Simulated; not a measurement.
## Single-point calculation of CH6FGeNSi

- system: CH6FGeNSi
- method: RKS PBE0-D4/def2-QZVPP

The geometry comes from this level: PBE0-D4/def2-TZVP.

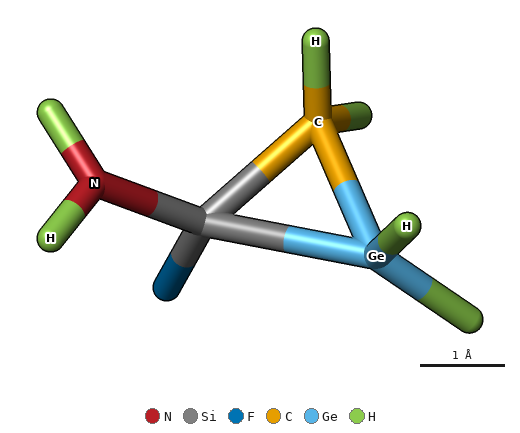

The structure (stick view, seen at a tilt). Sticks mark near contacts.

Input:
```yaml
crystal:
  periodic: [false, false, false]
  atoms:
    - {symbol: N, position_ang: [0.618172, 1.794712, 0.655327]}
    - {symbol: Si, position_ang: [0.719621, 0.129117, 0.374877]}
    - {symbol: F, position_ang: [1.993590, -0.583325, 1.031130]}
    - {symbol: C, position_ang: [-0.844756, -0.827186, 0.491053]}
    - {symbol: Ge, position_ang: [-0.231965, -0.798468, -1.476535]}
    - {symbol: H, position_ang: [0.252600, 2.156540, 1.521948]}
    - {symbol: H, position_ang: [1.234394, 2.447714, 0.200962]}
    - {symbol: H, position_ang: [-0.812629, -1.826547, 0.920173]}
    - {symbol: H, position_ang: [-1.781537, -0.318709, 0.705242]}
    - {symbol: H, position_ang: [-1.176742, -0.030059, -2.405198]}
    - {symbol: H, position_ang: [0.094553, -2.200792, -1.998178]}
basis:
  gaussian: {orbitals: "def2-QZVPP.json"}
hamiltonian: {xc: pbe0, dispersion: d4}
output: {orbitals: {seedname: orbitals}}
```

Run on 4 threads of Arm Neoverse V1, 23 GiB of memory available, shared host.

Launch command:
```bash
dft run in.yaml --threads 4 --pin off --events-out ev --progress --plain --max-ram 10444MiB
```

What the program printed:
```
Functional definition: PBE0
  name "PBE0"
  cite "Adamo & Barone, J. Chem. Phys. 110, 6158 (1999) doi:10.1063/1.478522"
  cite "Perdew, Burke & Ernzerhof, Phys. Rev. Lett. 77, 3865 (1996) doi:10.1103/PhysRevLett.77.3865"
  parent pbe
  parameter a = 0.25
  parameter kappa = 0.804
  parameter beta = 0.06672455060314922
  exchange = (1 - a)*pbe_x(kappa = kappa, mu = beta*pi^2/3) + a*exact_x
  correlation = pbe_c(beta = beta)
1842 factors; their error is unknown
mean field evaluation 1: about -69713.6164 eV, gradient 8.5e1 eV
mean field evaluation 2: about -69696.7541 eV, gradient 1.1e2 eV
mean field evaluation 4: about -69727.3941 eV, gradient 7.0e0 eV
mean field evaluation 8: about -69727.4780 eV, gradient 2.2e-1 eV
mean field evaluation 16: about -69727.6273 eV, gradient 1.4e-4 eV
mean field -69727.62727390 eV, -2562.4430392326 hartree, gradient 2.4e-5 eV, S^2 0.000000; 0 other end points of the search recorded, 0 dependent functions left out
reference -69727.62731663 eV, -2562.4430408030 hartree; 37, 37 occupied and 473, 473 virtual orbitals, 1842 factors
Total energy: -69727.84787845 eV, -2562.4511463002 hartree
```

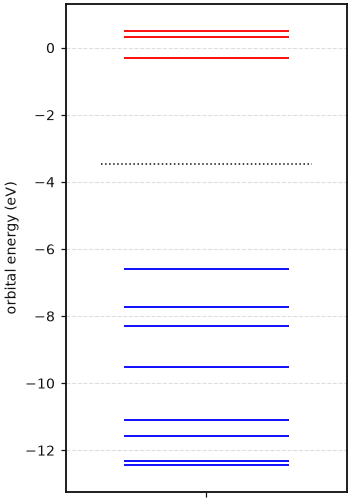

Orbital energies near the frontier; the dotted line parts filled from empty levels, and levels within 0.02 eV of each other stand side by side. Highest filled −6.60 eV, lowest empty −0.31 eV, 6.29 eV apart.

Summary:

| quantity | value |
| --- | --- |
| outcome | converged |
| total energy | −69727.8479 eV |
| mean-field energy | −69727.6273 eV |
| dispersion energy | −0.2206 eV |
| SCF solution under orbital rotations | stable |
| HOMO | −6.60 eV |
| LUMO | −0.31 eV |
| wall time | 14 s (CPU time 53 s) |
| peak memory | 2.3 GiB |
